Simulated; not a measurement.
**Do the potentials matter for GW? Ge2Sb2Te5 (P-3m1) at Γ**

How far do the atomic datasets move the G0W0 levels of Ge2Sb2Te5 (P-3m1)?

Main program and level: unnamed code; G0W0 on PBE, plane waves, several kinds of atomic data.

## Step 1: Set-up

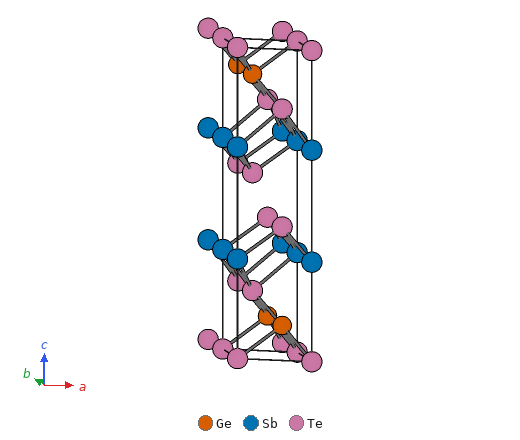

The starting structure, seen slightly off an axis (germanium orange, antimony blue, tellurium pink). 1×2×1 cells are drawn. Bonds to atoms that aren't drawn are left out. Some periodic images of atoms are drawn too.

The cell and positions are those that the Materials Project relaxed with its own functionals (PBE, PBE+U or r2SCAN), kept fixed. Spin-orbit coupling is left out unless a step names it.

## Step 2: PAW set soft_1 data

Now the one-shot GW correction: screening in the RPA, then the self-energy of the levels asked for. This step takes PAW set soft_1 files.

This step: G0W0 on PBE, plane waves, PAW; PAW set soft_1.

The input, input.yaml:

```yaml
crystal:
  lattice:
    - [4.2940644248, 0.0, 0.0]
    - [-2.1470322124, 3.7187688774, 0.0]
    - [0.0, 0.0, 17.101346]
  atoms:
    - { symbol: Ge, position: [0.33333333, 0.66666667, 0.897105] }
    - { symbol: Ge, position: [0.66666667, 0.33333333, 0.102895] }
    - { symbol: Sb, position: [0.0, 0.0, 0.679932] }
    - { symbol: Sb, position: [0.0, 0.0, 0.320068] }
    - { symbol: Te, position: [0.0, 0.0, 0.0] }
    - { symbol: Te, position: [0.66666667, 0.33333333, 0.798458] }
    - { symbol: Te, position: [0.33333333, 0.66666667, 0.201542] }
    - { symbol: Te, position: [0.33333333, 0.66666667, 0.580108] }
    - { symbol: Te, position: [0.66666667, 0.33333333, 0.419892] }
kpoints:
  mp_grid: { grid: [3, 3, 1] }
hamiltonian:
  xc: pbe
  pseudopotentials: { kind: paw, paw: { folder: soft_1 } }
scf:
  occupations: { method: fixed }
gw:
  n_empty_bands: 1027
  ecut_chi: 140.0
  qp_bands: [v6, c3]
  qp_kpoints: [[0, 0, 0]]
  screening: { model: contour_deformation }
```

The run is started by

```console
dft run input.yaml --threads 2 --pin off --max-ram 92160MiB --backend cuda --events-out ev --progress --plain --runs-dir out --devices 1 --max-vram 13GiB
```

Numbers of over 12 decimals in the logs are rounded to 6 here.

The program printed:

```text
GPUs: using 1 of 1 available (devices: 1).
Engine: dft, x86_64-unknown-linux-gnu
Pseudopotentials: kind: paw
Pseudopotential: Ge, paw, valence charge 14, recommended cutoff 420 eV (normal), soft_1/Ge.paw
Pseudopotential: Sb, paw, valence charge 15, recommended cutoff 420 eV (normal), soft_1/Sb.paw
Pseudopotential: Te, paw, valence charge 16, recommended cutoff 420 eV (normal), soft_1/Te.paw
Functional definition: PBE
  parameter kappa = 0.804
  parameter beta = 0.066725
  exchange = pbe_x(kappa = kappa, mu = beta*pi^2/3)
  correlation = pbe_c(beta = beta)
device memory: the entry about to start is reckoned to put 3.2 GiB on a device that reports 35.8 GiB free (of which the cap on the GPU budget leaves the run 13.0 GiB)
GPU FFT provider: cuFFT
GPU libraries: cuBLAS 13.8.2, cuFFT 12.4.0, cuSOLVER 12.3.4
Crystal: 9 atoms, lattice volume = 273.085 Å³
Basis set: ecut = 420 eV, 5295 PW (Γ)
Bands: 83, of which v1, the nominal top of the filled ones, is band 69 counted from 1 (68 counted from 0)
Symmetry: 12 space group operations
Space group: P-3m1 (ITA 164), of the structure as read, at distance tolerance 6.5e-5 Å
k-points: 3 of 9
Non-local potential: Ge, projectors of the file, l = 0: 2, l = 1: 2, l = 2: 3, l = 3: 1
Non-local potential: Sb, projectors of the file, l = 0: 2, l = 1: 2, l = 2: 2, l = 3: 1
Non-local potential: Te, projectors of the file, l = 0: 2, l = 1: 2, l = 2: 2, l = 3: 1
PAW form: soft (Blöchl's): semilocal exchange-correlation on the pseudo side does not see the compensation charge
PAW one-centre angular grid: Ge, 590 points (default); XC on 64 Gauss nodes
PAW one-centre angular grid: Sb, 590 points (default); XC on 64 Gauss nodes
PAW one-centre angular grid: Te, 590 points (default); XC on 64 Gauss nodes
Initial density: superposition of atomic densities (chi_scale 0.1, normalization cell, long waves kept (reshape's long-wave potential 0.31 eV rms))
Initial wavefunctions: pseudopotential atomic-orbital guess
GPU buffer pool allocated for 108000 grid points (all kernels)
GPU transforms: local potential and band sums: pruned to the plane-wave sphere, on 30×30×120
Functional: x = pbe(κ = 0.804, μ = 0.219515), c = pbe(β = 0.066725)
SCF iter   1: F=—  HF=-56460.949473 eV  |F-HF|=—  |Δ(HF+E_count)|=         —  Δρ=1.53e-2  dr2=1.19e1  ethr=3.10e-3  ⟨swp⟩=4.7  Hψ=799  notcnv=0  defer=34
preconditioner: auto → Resta (q_TF=auto, 2.435 Å⁻¹)  ε∞=4.6  [insulator: Δε(μ)=0.115 eV  Ē_g=8.247 eV  n_scr=66 (ndim 8)  ℏωp=15.6 eV  f_vac=0.005  ε∞_Penn≈4.6]
SCF iter   2: F=—  HF=-56461.458995 eV  |F-HF|=—  |Δ(HF+E_count)|=   5.10e-1  Δρ=1.68e-2  dr2=2.28e1  ethr=3.10e-3  ⟨swp⟩=3.0  Hψ=333  notcnv=0  defer=30
SCF iter   3: F=—  HF=-56460.399106 eV  |F-HF|=—  |Δ(HF+E_count)|=    1.06e0  Δρ=8.49e-3  dr2=6.85e-1  ethr=3.10e-3  ⟨swp⟩=2.7  Hψ=283  notcnv=0  defer=34
SCF iter   4: F=—  HF=-56460.368687 eV  |F-HF|=—  |Δ(HF+E_count)|=   3.04e-2  Δρ=3.79e-3  dr2=5.06e-2  ethr=4.96e-4  ⟨swp⟩=2.3  Hψ=296  notcnv=0  defer=36
SCF iter   5: F=—  HF=-56460.378204 eV  |F-HF|=—  |Δ(HF+E_count)|=   9.52e-3  Δρ=2.21e-3  dr2=3.72e-2  ethr=3.67e-5  ⟨swp⟩=3.0  Hψ=300  notcnv=0  defer=36
SCF iter   6: F=—  HF=-56460.371879 eV  |F-HF|=—  |Δ(HF+E_count)|=   6.32e-3  Δρ=1.06e-3  dr2=8.74e-3  ethr=2.70e-5  ⟨swp⟩=3.0  Hψ=305  notcnv=0  defer=36
SCF iter   7: F=—  HF=-56460.370665 eV  |F-HF|=—  |Δ(HF+E_count)|=   1.21e-3  Δρ=2.94e-4  dr2=6.11e-4  ethr=6.33e-6  ⟨swp⟩=2.7  Hψ=271  notcnv=0  defer=36
SCF iter   8: F=—  HF=-56460.370667 eV  |F-HF|=—  |Δ(HF+E_count)|=   1.97e-6  Δρ=9.18e-5  dr2=5.54e-5  ethr=4.43e-7  ⟨swp⟩=2.0  Hψ=306  notcnv=0  defer=33
SCF iter   9: F=—  HF=-56460.370673 eV  |F-HF|=—  |Δ(HF+E_count)|=   6.11e-6  Δρ=6.31e-5  dr2=2.54e-5  ethr=4.01e-8  ⟨swp⟩=2.0  Hψ=348  notcnv=0  defer=21
SCF iter  10: F=—  HF=-56460.370670 eV  |F-HF|=—  |Δ(HF+E_count)|=   3.05e-6  Δρ=1.01e-5  dr2=3.59e-7  ethr=1.84e-8  ⟨swp⟩=2.0  Hψ=333  notcnv=0  defer=21
SCF iter  11: F=-56460.370670 eV  HF=-56460.370670 eV  |F-HF|=4.59e-8  |Δ(HF+E_count)|=   3.12e-7  Δρ=3.46e-6  dr2=3.43e-8  ethr=7.25e-11  ⟨swp⟩=14.3  Hψ=1305  notcnv=0
SCF 1 converged in 11 iterations: F = -56460.370670 eV  dr2 = 3.43e-8
[...]
device memory: the entry about to start is reckoned to put 3.9 GiB on a device that reports 35.8 GiB free (of which the cap on the GPU budget leaves the run 13.0 GiB)
NSCF: frozen V_eff on 3 k-points
[...]
device memory: the entry about to start is reckoned to put 6.2 GiB on a device that reports 35.8 GiB free (of which the cap on the GPU budget leaves the run 13.0 GiB)
NSCF: frozen V_eff on 3 k-points
G₀W₀ screening: q 1/3
[... further progress lines ...]
device memory: the entry about to start is reckoned to put 1.4 GiB on a device that reports 43.1 GiB free (of which the cap on the GPU budget leaves the run 13.0 GiB)
NSCF: frozen V_eff on 1 k-points
device memory: the entry about to start is reckoned to put 1.4 GiB on a device that reports 42.4 GiB free (of which the cap on the GPU budget leaves the run 13.0 GiB)
NSCF: frozen V_eff on 1 k-points
device memory: the entry about to start is reckoned to put 1.4 GiB on a device that reports 42.4 GiB free (of which the cap on the GPU budget leaves the run 13.0 GiB)
NSCF: frozen V_eff on 1 k-points
device memory: the entry about to start is reckoned to put 1.4 GiB on a device that reports 42.4 GiB free (of which the cap on the GPU budget leaves the run 13.0 GiB)
NSCF: frozen V_eff on 1 k-points
SCF converged after 11 iterations
Free energy (F): -56460.370670 eV
Harris-Foulkes:  -56460.370670 eV  (|F-HF|=4.59e-8)
Internal energy: -56460.370670 eV  (E = F + TS)
E sigma→0 (E₀):  -56460.370670 eV
Fermi energy:    9.233465 eV
--- Per-component energies (eV) ---
  E_band       = -1933.200520
  E_kinetic    = 1361.910522
  E_local      = -15941.156678  (includes V_loc(G=0)·N_el)
  E_nonlocal   = 1527.706003
  E_hartree    = 7588.581192
  E_xc         = -953.757213
  E_vxc        = -820.651999  (∫ρ·V_xc dr)
  E_paw        = -36448.021038  (= ΣΔE_a)
  E_vpaw       = -3238.172329  (= ΣTr[D̂ρ^β])
  E_aug_tail   = 0.000744  (compensation charges beyond the density's cutoff)
  E_ewald      = -13595.634202
  E_smearing   = -0.000000  (= −TS)
  E_closure    = 0.000000  (closes the sum)
  Σ components = -56460.370670   (vs F -56460.370670, Δ=0.00e0)
--- Band table (eV) ---
  k-point 0: bands = [... 65 lower, 7.9578, 8.0985, 8.3879, 9.2335, 9.5066, 9.5066, 9.5546, 10.1565, ... 10 higher]
  k-point 1: bands = [... 65 lower, 7.3631, 7.8685, 8.0572, 8.4468, 10.0840, 10.1647, 10.5627, 10.7327, ... 10 higher]
  k-point 2: bands = [... 65 lower, 6.9006, 8.4500, 8.4500, 8.5594, 9.9328, 9.9328, 10.1789, 11.9116, ... 10 higher]
--- G₀W₀: contour deformation, 8 samples at zero and on the imaginary axis and 1 off it, 9 q-points, 1027 empty bands' worth ---
  eigenvalues of the whole cell's RPA ε∞ on this k-mesh (on a slab, of 1 + 4πα/V) = 79.0285, 618.4784, 618.4784; static W/v taken at q = 0 is -0.000481
  bands read: the sum over 1096 bands ends inside a degenerate multiplet in 1 slot, whose members it reads at an even weight; the widest, k=0: bands 1096 to 1097 (counted from 1) at 1/2 each
    ik  band        ε_KS         Σx   Σc(E_QP)       V_xc       Z   E_QP_lin       E_QP  E_QP is
     0    64      7.6578   -15.2864     1.4300   -13.4944  0.7174     7.2889     7.2958  root
     0    65      7.9578   -15.4671     1.3701   -13.7284  0.7228     7.5821     7.5891  root
     0    66      7.9578   -15.4671     1.3701   -13.7284  0.7228     7.5821     7.5891  root
     0    67      8.0985   -14.8473     0.4343   -14.1676  0.7325     7.8515     7.8532  root
     0    68      8.3879   -14.7651     0.5070   -13.9860  0.7341     8.1148     8.1158  root
     0    69      9.2335   -14.8265     0.2591   -14.2929  0.7357     8.9578     8.9591  root
     0    70      9.5066    -9.3143    -3.3900   -12.5013  0.7360     9.3048     9.3037  root
     0    71      9.5066    -9.3143    -3.3900   -12.5013  0.7360     9.3048     9.3037  root
     0    72      9.5546    -9.2037    -3.6010   -12.6184  0.7432     9.3693     9.3684  root
```

It took 19 s on 1 × NVIDIA H100 80GB HBM3 (shared by 6 runs) with 2 threads of AMD EPYC 7R13 (Zen 3), shared host; peak memory 1.9 GiB; 17 s of CPU time.

Reading the cycles: dr2 is the Hartree energy of the density residual (eV), the measure of convergence; HF is the Harris–Foulkes estimate of the energy, which meets the free energy F at convergence.

Numbers from this step:

| Property | Result |
| --- | --- |
| bands summed | 1096 |
| RPA ε∞ on this mesh (eigenvalues) | 79.03, 618.5, 618.5 |
| plane waves in the screening matrix | 999 |
| q-points in the mesh | 9 |
| least direct G0W0 gap on the computed points | 0.3447 eV |

## Step 3: Hard PAW data

This step: G0W0 on PBE, plane waves, PAW.

input.yaml: that of step 2 with these lines changed.

```diff
@@ -19,3 +19,3 @@
   xc: pbe
-  pseudopotentials: { kind: paw, paw: { folder: soft_1 } }
+  pseudopotentials: { kind: paw, source: dft }
 scf:
```

The program printed:

```text
GPUs: using 1 of 1 available (devices: 1).
[...]
GPU FFT provider: cuFFT
GPU libraries: cuBLAS 13.8.2, cuFFT 12.4.0, cuSOLVER 12.3.4
Crystal: 9 atoms, lattice volume = 273.085 Å³
Basis set: ecut = 820 eV, 14497 PW (Γ)
Bands: 90, of which v1, the nominal top of the filled ones, is band 75 counted from 1 (74 counted from 0)
[... 1 set-up line left out ...]
[...]
k-points: 3 of 9
[...]
GPU buffer pool allocated for 324000 grid points (all kernels)
[...]
SCF iter   1: F=—  HF=-62029.052822 eV  |F-HF|=—  |Δ(HF+E_count)|=         —  Δρ=1.57e-2  dr2=1.32e1  ethr=3.10e-3  ⟨swp⟩=5.0  Hψ=911  notcnv=0  defer=35
[...]
SCF iter  12: F=-62028.395292 eV  HF=-62028.395292 eV  |F-HF|=3.09e-8  |Δ(HF+E_count)|=   1.99e-7  Δρ=2.83e-6  dr2=5.48e-8  ethr=6.67e-11  ⟨swp⟩=17.3  Hψ=1700  notcnv=0
SCF 1 converged in 12 iterations: F = -62028.395292 eV  dr2 = 5.48e-8
[...]
NSCF: frozen V_eff on 3 k-points
[...]
WARN: eigensolver did not converge (k=0): 3 band(s) unlocked after 6 eigensolves, warm-restarted (20 sweeps on the last) at ethr=3.63e-11 eV (storage-precision floor; scheduled 1.00e-12 eV) (lowest unlocked band 1104, counted from 0; max residual 7.89e-3 eV among the unlocked bands, 7.89e-3 eV over every band; other slots of this pass that fall short are told together in one closing line; warning suppressed until the next SCF loop or pass starts)
G₀W₀ screening: q 1/3
[... further progress lines ...]
[...]
SCF converged after 12 iterations
Free energy (F): -62028.395292 eV
[...]
Internal energy: -62028.395292 eV  (E = F + TS)
E sigma→0 (E₀):  -62028.395292 eV
Fermi energy:    10.220228 eV
[...]
--- Band table (eV) ---
  k-point 0: bands = [... 71 lower, 8.9443, 9.0856, 9.3750, 10.2202, 10.4936, 10.4936, 10.5412, 11.1432, ... 11 higher]
  k-point 1: bands = [... 71 lower, 8.3496, 8.8551, 9.0439, 9.4337, 11.0710, 11.1515, 11.5492, 11.7195, ... 11 higher]
  k-point 2: bands = [... 71 lower, 7.8872, 9.4369, 9.4369, 9.5463, 10.9196, 10.9196, 11.1657, 12.8983, ... 11 higher]
[...]
band pass: the eigensolver left bands unlocked in 1 slot; of largest residual, k=0: 2 bands unlocked, the lowest band 1105 (counted from 1), max residual 7.89e-3 eV over all its bands; `*` marks the rows of those k-points, and any row can be off: every row's sums read bands of every k-point
[...]
0    70      8.6443   -15.2785     1.4113   -13.4854  0.7172     8.2562     8.2625  root *
     0    71      8.9443   -15.4617     1.3491   -13.7213  0.7229     8.5462     8.5529  root *
     0    72      8.9443   -15.4617     1.3491   -13.7213  0.7229     8.5462     8.5529  root *
     0    73      9.0856   -14.8432     0.4186   -14.1621  0.7324     8.8214     8.8233  root *
     0    74      9.3750   -14.7621     0.4983   -13.9815  0.7341     9.0901     9.0928  root *
     0    75     10.2202   -14.8223     0.2418   -14.2865  0.7357     9.9236     9.9263  root *
     0    76     10.4936    -9.3059    -3.3971   -12.4910  0.7359    10.2828    10.2816  root *
     0    77     10.4936    -9.3059    -3.3971   -12.4910  0.7359    10.2828    10.2816  root *
     0    78     10.5412    -9.2016    -3.6080   -12.6145  0.7431    10.3472    10.3462  root *
```

Elapsed: 27 s, on 1 × NVIDIA H100 80GB HBM3 (shared by 6 runs) with 2 threads; peak memory 3 GiB.

Numbers from this step:

```
bands summed                                 : 1102
RPA ε∞ on this mesh (eigenvalues)            : 79.06, 617.4, 617.4
plane waves in the screening matrix          : 999
q-points in the mesh                         : 9
least direct G0W0 gap on the computed points : 0.3554 eV
```

## Step 4: Norm-conserving data

This step: G0W0 on PBE, plane waves, norm-conserving pseudopotentials.

input.yaml: that of step 3 with these lines changed.

```diff
@@ -19,3 +19,3 @@
   xc: pbe
-  pseudopotentials: { kind: paw, source: dft }
+  pseudopotentials: { kind: nc }
 scf:
```

The program printed:

```text
GPUs: using 1 of 1 available (devices: 1).
[...]
GPU FFT provider: cuFFT
GPU libraries: cuBLAS 13.8.2, cuFFT 12.4.0, cuSOLVER 12.3.4
Crystal: 9 atoms, lattice volume = 273.085 Å³
Basis set: ecut = 1120 eV, 23199 PW (Γ)
Bands: 83, of which v1, the nominal top of the filled ones, is band 69 counted from 1 (68 counted from 0)
[... 1 set-up line left out ...]
[...]
k-points: 3 of 9
[...]
0    68      8.7721   -14.7550     0.5176   -13.9842  0.7343     8.5173     8.5189  root *
     0    69      9.6197   -14.8194     0.2715   -14.2962  0.7358     9.3667     9.3680  root *
     0    70      9.8917    -9.3066    -3.3889   -12.4978  0.7360     9.6950     9.6939  root *
     0    71      9.8917    -9.3066    -3.3889   -12.4978  0.7360     9.6950     9.6939  root *
     0    72      9.9378    -9.2041    -3.6021   -12.6242  0.7432     9.7567     9.7558  root *
[key lines of the parts left out:]
SCF converged after 11 iterations
Free energy (F): -24067.721658 eV
Fermi energy:    9.619717 eV
```

Run time: 22 s. Hardware: 1 × NVIDIA H100 80GB HBM3 (shared by 6 runs) with 2 threads; peak memory 3.6 GiB; 25 s of CPU time.

Numbers from this step:

```
bands summed                                 : 1096
RPA ε∞ on this mesh (eigenvalues)            : 80.02, 623.2, 623.2
plane waves in the screening matrix          : 999
least direct G0W0 gap on the computed points : 0.3260 eV
```

## Step 5: The levels at Γ

PBE levels at Γ, in eV from the top filled level at Γ, which need not be the valence top:

```csv
band,PAW set soft_1,hard PAW,norm-conserving
v6,-1.576,-1.576,-1.576
v5,-1.276,-1.276,-1.277
v4,-1.276,-1.276,-1.277
v3,-1.135,-1.135,-1.142
v2,-0.846,-0.845,-0.848
v1,0.000,0.000,0.000
c1,0.273,0.273,0.272
c2,0.273,0.273,0.272
c3,0.321,0.321,0.318
```

G0W0 levels at Γ, in eV from the top filled level at Γ, which need not be the valence top:

```csv
band,PAW set soft_1,hard PAW,norm-conserving
v6,-1.663,-1.664,-1.671
v5,-1.370,-1.373,-1.377
v4,-1.370,-1.373,-1.377
v3,-1.106,-1.103,-1.119
v2,-0.843,-0.833,-0.849
v1,0.000,0.000,0.000
c1,0.345,0.355,0.326
c2,0.345,0.355,0.326
c3,0.409,0.420,0.388
```

Times are wall times on 1 × NVIDIA H100 80GB HBM3 (shared by 6 runs) with 2 threads of AMD EPYC 7R13 (Zen 3), shared host, good to a factor of about two.

```csv
data,cutoff (eV),plane waves,electrons,time,host memory (GiB)
PAW set soft_1,420,5295,138.0,19 s,1.9
hard PAW,820,14497,150.0,27 s,3.0
norm-conserving,1120,23199,138.0,22 s,3.6
```

## Step 6: Outcome

- PAW set soft_1: direct gap at Γ 0.34 eV (start 0.27 eV)
- hard PAW: direct gap at Γ 0.36 eV (start 0.27 eV)
- norm-conserving: direct gap at Γ 0.33 eV (start 0.27 eV)
- settings: 3×3×1 mesh, 1027 empty bands, screening to 140 eV

**Reading.** Against the hard PAW run, the direct G0W0 gap at Γ differs by −0.01 eV (PAW set soft_1) and −0.03 eV (norm-conserving), and the starting gap by −0.0003 and −0.001 eV. The largest difference in any level is −0.03 eV, for c3 on norm-conserving data. All runs share mesh, empty bands and screening cutoff, which are modest; harder data converge more slowly in bands, so part of the differences is basis error. On this mesh the RPA ε∞ passes 90, more than nearly any semiconductor shows; a coarse mesh does this where one point with a narrow direct gap carries much weight. The screening is then too strong, and the G0W0 gap should not be taken as the material's. The many-body steps are scalar-relativistic: spin-orbit coupling is not in them.

[Paths, hosts, dates, memory and timing lines, banners, echoed tables and standing remarks are left out of the program output.]

[Logs are printed without paths, hosts, clocks, repeated set-up lines and the standing remarks that a program may print on its own settings, such as how far it seeks lower states.]

[Runs of the session that timed out or met a known fault of the program may be left out.]

[Cells called generated may have been cut or substituted from an entry of the Crystallography Open Database or the Materials Project.]

[Hosts, paths, dates, database ids (printed as entryN), source tags and the programs' standing remarks are cut or masked in the printed files.]
